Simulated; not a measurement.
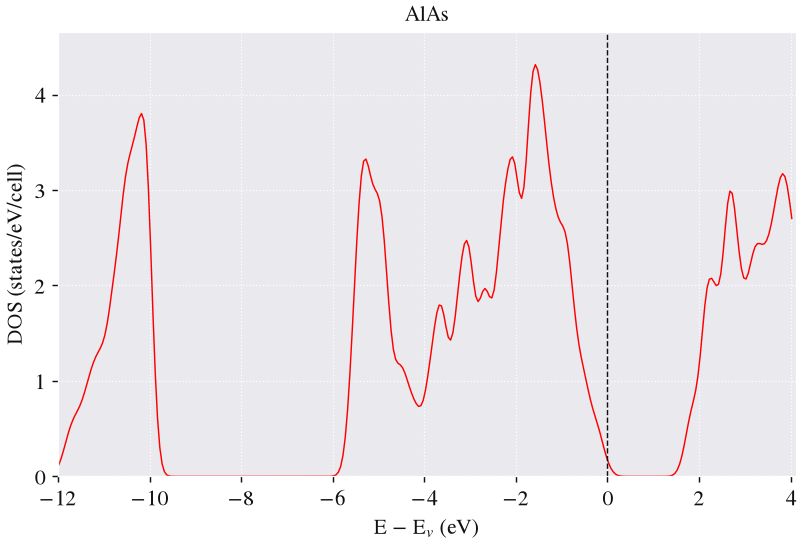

Density of states. Energies are counted from the top of the valence band. The curve is built from the levels of the k mesh with Gaussians 0.3 eV wide, which also blur the band edges.

System: AlAs, space group P6_3mc, 4 atoms in the cell.

```yaml
crystal:
  lattice:
    - [4.00568, 0.00000, 0.00000]
    - [-2.00284, 3.46902, 0.00000]
    - [0.00000, 0.00000, 6.57380]
  atoms:
    - { symbol: Al, position: [0.33333, 0.66667, 0.00058] }
    - { symbol: Al, position: [0.66667, 0.33333, 0.50058] }
    - { symbol: As, position: [0.33333, 0.66667, 0.37542] }
    - { symbol: As, position: [0.66667, 0.33333, 0.87542] }
```

DFT, PBEsol, plane waves, PAW, no spin polarisation, 12×12×4 k mesh, 420 eV cutoff.

Metal or insulator, going by the density of states?

There is a gap; over the k points computed it is 1.66 eV.

How wide is the upper valence band?

The upper group of valence states starts about 5.7 eV under the valence-band top, with a gap beneath it; it holds about 12 electrons a cell.

The PBEsol single point behind this (4 atoms in its input) took 3.8 s (wall time) on 2 threads of AMD EPYC 7R13 (Zen 3), with a peak memory of 0.52 GiB. The host was shared, so the time is rough. The program was a development build.
